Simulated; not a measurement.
# Geometry relaxation of H₂O

The run: geometry relaxation of H₂O. Method and program: RKS PBE0-D4/def2-TZVP.

Figures and captions count atoms from 1; the log counts them from 0 in places.

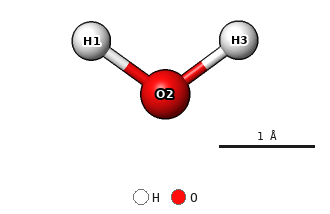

*The starting structure (ball-and-stick view, seen at a tilt; atoms are numbered from 1 in the order of the input).*

## The input
```yaml
crystal:
  periodic: [false, false, false]
  atoms:
    - {symbol: H, position_ang: [0.311121, 1.342304, 1.607035]}
    - {symbol: O, position_ang: [0.273720, 1.489427, 0.654904]}
    - {symbol: H, position_ang: [-0.108296, 2.357918, 0.507843]}
basis:
  gaussian: {orbitals: def2-TZVP}
hamiltonian: {xc: pbe0, dispersion: d4}
relax: {f_tol: 0.005, max_steps: 200}
```

Command:
```bash
dft run in.yaml --threads 4 --pin off --events-out ev --progress --plain --max-ram 46080MiB --backend cpu
```

## The program's output
```
Functional definition: PBE0
  name "PBE0"
  cite "Adamo & Barone, J. Chem. Phys. 110, 6158 (1999) doi:10.1063/1.478522"
  cite "Perdew, Burke & Ernzerhof, Phys. Rev. Lett. 77, 3865 (1996) doi:10.1103/PhysRevLett.77.3865"
  parent pbe
  parameter a = 0.25
  parameter kappa = 0.804
  parameter beta = 0.06672455060314922
  exchange = (1 - a)*pbe_x(kappa = kappa, mu = beta*pi^2/3) + a*exact_x
  correlation = pbe_c(beta = beta)
239 factors; their error is unknown
mean field evaluation 1: about -2074.4053 eV, gradient 5.0e1 eV
mean field evaluation 2: about -2069.5806 eV, gradient 7.3e1 eV
mean field evaluation 4: about -2078.3238 eV, gradient 1.7e-1 eV
mean field evaluation 8: about -2078.3275 eV, gradient 2.5e-1 eV
mean field -2078.32753677 eV, -76.3771282352 hartree, gradient 1.4e-5 eV, S^2 0.000000; 0 other end points of the search recorded, 0 dependent functions left out
the calculation of the forces begins
reference -2078.32755072 eV, -76.3771287478 hartree; 5, 5 occupied and 38, 38 virtual orbitals, 239 factors
relax step   1: F+E_penalty+E_count = -2078.33178514 eV  Δ(F+E_penalty+E_count) = +0.000e0 eV  max|allowed force component| = 2.762e-1 eV/Å  Δτ_max = 0.0000 Å  (22 SCF iters, accepted)
these checks for a lower state are left out or cut short: starts, cluster_reference, orbital_swaps, neighbouring_geometries, increment
239 factors; their error is unknown
mean field evaluation 16: about -2078.3274 eV, gradient 6.1e-1 eV
mean field -2078.33165899 eV, -76.3772797242 hartree, gradient 1.2e-5 eV, S^2 0.000000; 0 other end points of the search recorded, 0 dependent functions left out
the calculation of the forces begins
reference -2078.33167292 eV, -76.3772802361 hartree; 5, 5 occupied and 38, 38 virtual orbitals, 239 factors
relax step   2: F+E_penalty+E_count = -2078.33590489 eV  Δ(F+E_penalty+E_count) = -4.120e-3 eV  max|allowed force component| = 1.256e-1 eV/Å  Δτ_max = 0.0090 Å  (26 SCF iters, accepted)
these checks for a lower state are left out or cut short: starts, cluster_reference, orbital_swaps, neighbouring_geometries, increment
239 factors; their error is unknown
mean field -2078.33306546 eV, -76.3773314109 hartree, gradient 1.2e-5 eV, S^2 0.000000; 0 other end points of the search recorded, 0 dependent functions left out
the calculation of the forces begins
reference -2078.33307945 eV, -76.3773319251 hartree; 5, 5 occupied and 38, 38 virtual orbitals, 239 factors
relax step   3: F+E_penalty+E_count = -2078.33731951 eV  Δ(F+E_penalty+E_count) = -1.415e-3 eV  max|allowed force component| = 2.764e-2 eV/Å  Δτ_max = 0.0077 Å  (27 SCF iters, accepted)
these checks for a lower state are left out or cut short: starts, cluster_reference, orbital_swaps, neighbouring_geometries, increment
239 factors; their error is unknown
mean field evaluation 32: about -2078.3295 eV, gradient 2.6e-1 eV
mean field -2078.33307681 eV, -76.3773318281 hartree, gradient 1.2e-5 eV, S^2 0.000000; 0 other end points of the search recorded, 0 dependent functions left out
the calculation of the forces begins
reference -2078.33309082 eV, -76.3773323428 hartree; 5, 5 occupied and 38, 38 virtual orbitals, 239 factors
relax step   4: F+E_penalty+E_count = -2078.33733263 eV  Δ(F+E_penalty+E_count) = -1.311e-5 eV  max|allowed force component| = 1.757e-4 eV/Å  Δτ_max = 0.0006 Å  (27 SCF iters, accepted)
```

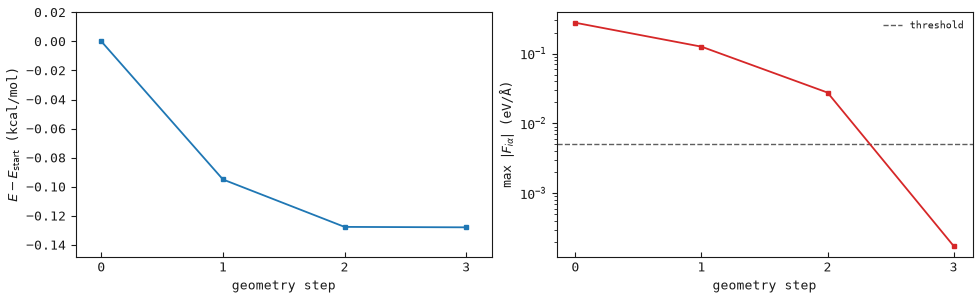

*Progress of the relaxation, step by step (the first geometry is step 0 here and step 1 in the log).*

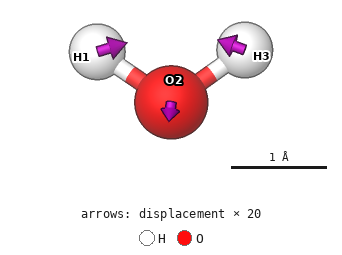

*The starting structure with the displacements as pink arrows, magnified 20 times (ball-and-stick view, seen at a tilt). The two geometries are laid on each other by the best rigid fit.*

The energy falls by 0.13 kcal/mol in 3 geometry steps. The largest force component goes from 0.28 to 0.00018 eV/Å. H1 moves most after the best rigid fit: 0.017 Å. Largest moves by element: H 0.017 Å, O 0.011 Å. Among the contacts that change: H1–O2 0.964 → 0.960 Å. Among the angles that change: H1–O2–H3 107.7° → 105.1°. (Atoms are counted from 1 in the order of the input.)

```
239 factors; their error is unknown
mean field -2078.33307681 eV, -76.3773318281 hartree, gradient 1.2e-5 eV, S^2 0.000000; 1 other end points of the search recorded, 0 dependent functions left out
the calculation of the forces begins
reference -2078.33309082 eV, -76.3773323428 hartree; 5, 5 occupied and 38, 38 virtual orbitals, 239 factors
Total energy: -2078.33734663 eV, -76.3774887412 hartree
Atom 0 at     0.305217     1.356104     1.599060 Å, force     0.000019    -0.000049     0.000100 eV/Å
Atom 1 at     0.277453     1.481485     0.648114 Å, force     0.000057    -0.000127    -0.000036 eV/Å
Atom 2 at    -0.106125     2.352060     0.522608 Å, force    -0.000076     0.000176    -0.000065 eV/Å
Dipole moment:    -0.131199     0.274775     0.304363 e Å
```

## Trajectory as extended XYZ (Å, eV, eV/Å), 4 frames, from step=1 to step=4
```
3
Properties=species:S:1:pos:R:3:forces:R:3 step=1 energy=-2078.33178
H     0.3111    1.3423    1.6070   -0.0975   0.2374  -0.2762
O     0.2737    1.4894    0.6549    0.0764  -0.1751   0.0522
H    -0.1083    2.3579    0.5078    0.0211  -0.0623   0.2240
3
Properties=species:S:1:pos:R:3:forces:R:3 step=2 energy=-2078.33590
H     0.3082    1.3492    1.6019   -0.0474   0.1081  -0.0251
O     0.2753    1.4860    0.6527    0.0584  -0.1256  -0.0864
H    -0.1070    2.3544    0.5151   -0.0110   0.0174   0.1115
3
Properties=species:S:1:pos:R:3:forces:R:3 step=3 energy=-2078.33732
H     0.3054    1.3557    1.5990   -0.0023   0.0037   0.0221
O     0.2773    1.4818    0.6486    0.0076  -0.0153  -0.0276
H    -0.1061    2.3521    0.5222   -0.0053   0.0116   0.0055
3
Properties=species:S:1:pos:R:3:forces:R:3 step=4 energy=-2078.33733
H     0.3052    1.3561    1.5991    0.0000   0.0000   0.0001
O     0.2775    1.4815    0.6481    0.0001  -0.0001   0.0000
H    -0.1061    2.3521    0.5226   -0.0001   0.0002  -0.0001
```

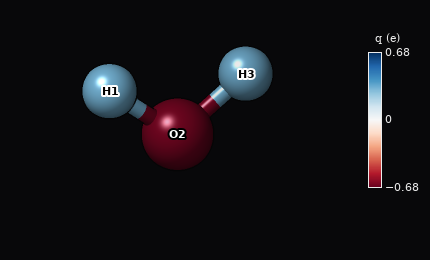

*Mulliken charges, as the colour of each atom (ball-and-stick view, seen at a tilt; atoms are numbered from 1 in the order of the input; Mulliken charges depend strongly on the basis).*

By element: H +0.32 and O −0.65 e.

## Results in brief

| quantity | value |
| --- | --- |
| outcome | converged |
| total energy | −2078.3373 eV |
| mean-field energy | −2078.3331 eV |
| dispersion energy | −0.0043 eV |
| SCF solution under orbital rotations | stable |
| largest force (length of the vector) at the end | under 0.001 eV/Å |
| dipole moment | 2.07 D |
| hardware | 4 CPU threads, shared host |
| peak memory | 0.68 GiB |

Run time: the PBE0-D4/def2-TZVP relaxation behind this (3 atoms in its input) took 0.46 s on 4 threads of AMD EPYC 7R13. The machine was shared with other jobs. The program was a development build.
